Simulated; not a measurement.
# Single-point calculation, with input and output: C2H4InN (charge +3)

- system: C2H4InN, charge +3, multiplicity 2
- method: UKS B97/def2-mTZVP

Some settings of this run were made unusual or wrong on purpose. The geometry was changed on purpose from one at this level: PBE0-D4/def2-TZVP. Figures and captions count atoms from 1; the log counts them from 0 in places.

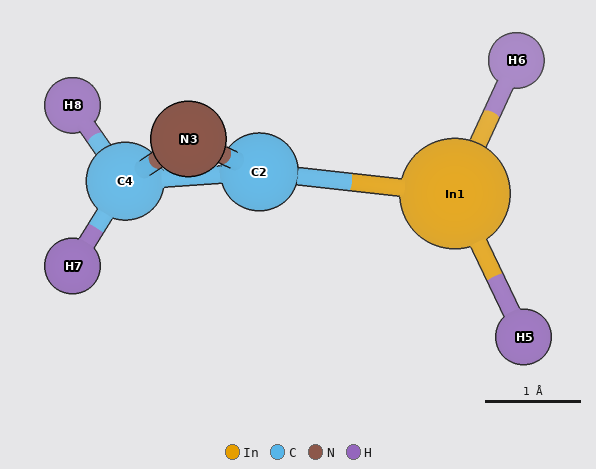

*The structure as given in the input (ball-and-stick view, seen at a tilt; atoms are numbered from 1 in the order of the input). Sticks mark near contacts.*

## Input
```yaml
crystal:
  periodic: [false, false, false]
  atoms:
    - {symbol: In, position_ang: [-0.929267, 1.646598, -0.221482]}
    - {symbol: C, position_ang: [0.380387, -0.032980, 0.136425]}
    - {symbol: N, position_ang: [1.492842, -0.370660, 0.612766]}
    - {symbol: C, position_ang: [0.692032, -1.433724, 0.051241]}
    - {symbol: H, position_ang: [-0.805137, 2.429642, -1.712763]}
    - {symbol: H, position_ang: [-2.084883, 1.914170, 1.057059]}
    - {symbol: H, position_ang: [1.064054, -1.908871, -0.811509]}
    - {symbol: H, position_ang: [0.282845, -2.176787, 0.793836]}
basis:
  gaussian: {orbitals: def2-mTZVP}
total_charge: 3
magnetization: {spin_polarized: true, initial_magnetization: 1}
hamiltonian: {xc: {name: B97}}
output: {forces: true}
```

Run on 2 threads of Arm Neoverse V1, 23 GiB of memory available, shared host.

Run as:
```bash
dft run in.yaml --threads 2 --pin off --events-out ev --progress --plain --max-ram 4352MiB
```

## The program's output
```
Functional definition: B97
  name "B97"
  cite "Becke, J. Chem. Phys. 107, 8554 (1997) doi:10.1063/1.475007"
  parameter cx = 0.1943
  parameter cx0 = 0.8094
  parameter cx1 = 0.5073
  parameter cx2 = 0.7481
  parameter css0 = 0.1737
  parameter css1 = 2.3487
  parameter css2 = -2.4868
  parameter cos0 = 0.9454
  parameter cos1 = 0.7471
  parameter cos2 = -4.5961
  exchange = spin_sum(e_x_unif_s*poly(b97_u_x, cx0, cx1, cx2)) + cx*exact_x
  correlation = spin_sum(e_c_pw_same_spin*poly(b97_u_same, css0, css1, css2))
      + integral(e_c_pw_opposite_spin*poly(b97_u_opposite, cos0, cos1, cos2))
1085 factors; integrals over basis functions are off by at most 9.3e-4 eV
mean field evaluation 1: about -8650.4545 eV, gradient 1.1e2 eV
mean field evaluation 2: about -7515.3980 eV, gradient 2.3e2 eV
mean field evaluation 4: about -8716.3367 eV, gradient 6.3e1 eV
mean field evaluation 8: about -8751.9674 eV, gradient 9.3e0 eV
mean field evaluation 16: about -8753.5377 eV, gradient 6.7e-1 eV
mean field evaluation 32: about -8753.5506 eV, gradient 1.6e-4 eV
mean field evaluation 64: about -8753.5506 eV, gradient 6.2e-4 eV
mean field evaluation 96: about -8753.5506 eV, gradient 6.1e-5 eV
mean field evaluation 128: about -8753.5453 eV, gradient 5.6e-2 eV
mean field -8753.56790847 eV, -321.6876872549 hartree, gradient 1.2e-5 eV, S^2 1.586197; 12 other end points of the search recorded, 0 dependent functions left out
the calculation of the forces begins
reference -8753.56793709 eV, -321.6876883066 hartree; 21, 20 occupied and 84, 85 virtual orbitals, 1085 factors
Total energy: -8753.56793709 eV, -321.6876883066 hartree
Atom 0 at    -0.929267     1.646598    -0.221482 Å, force    -1.036001     0.965795     0.178667 eV/Å
Atom 1 at     0.380387    -0.032980     0.136425 Å, force     1.922166     1.763157     1.752840 eV/Å
Atom 2 at     1.492842    -0.370660     0.612766 Å, force    -0.236603     1.556050    -0.725266 eV/Å
Atom 3 at     0.692032    -1.433724     0.051241 Å, force     0.231618    -4.059763     1.376078 eV/Å
Atom 4 at    -0.805137     2.429642    -1.712763 Å, force     0.092494     1.065182    -1.719618 eV/Å
Atom 5 at    -2.084883     1.914170     1.057059 Å, force    -1.143296     0.438005     1.110934 eV/Å
Atom 6 at     1.064054    -1.908871    -0.811509 Å, force     1.052599    -1.397287    -1.848355 eV/Å
Atom 7 at     0.282845    -2.176787     0.793836 Å, force    -0.882977    -0.331139    -0.125280 eV/Å
Dipole moment:     0.470147    -1.361138     0.107488 e Å
```

## Outcome

| quantity | value |
| --- | --- |
| outcome | converged |
| total energy | −8753.5679 eV |
| ⟨S²⟩ | 1.586 |
| SCF solution under orbital rotations | stable |
| largest force (length of the vector) | 4.293 eV/Å |
| wall time | 56 s (CPU time 1.8 min) |
| peak memory | 0.44 GiB |

## Diagnosis

This input holds a deliberate fault: charge. The run converged all the same; its numbers are those of the faulty input and shouldn't be used. ⟨S²⟩ is 1.59 against 0.75 for a pure state: the solution is spin-contaminated.
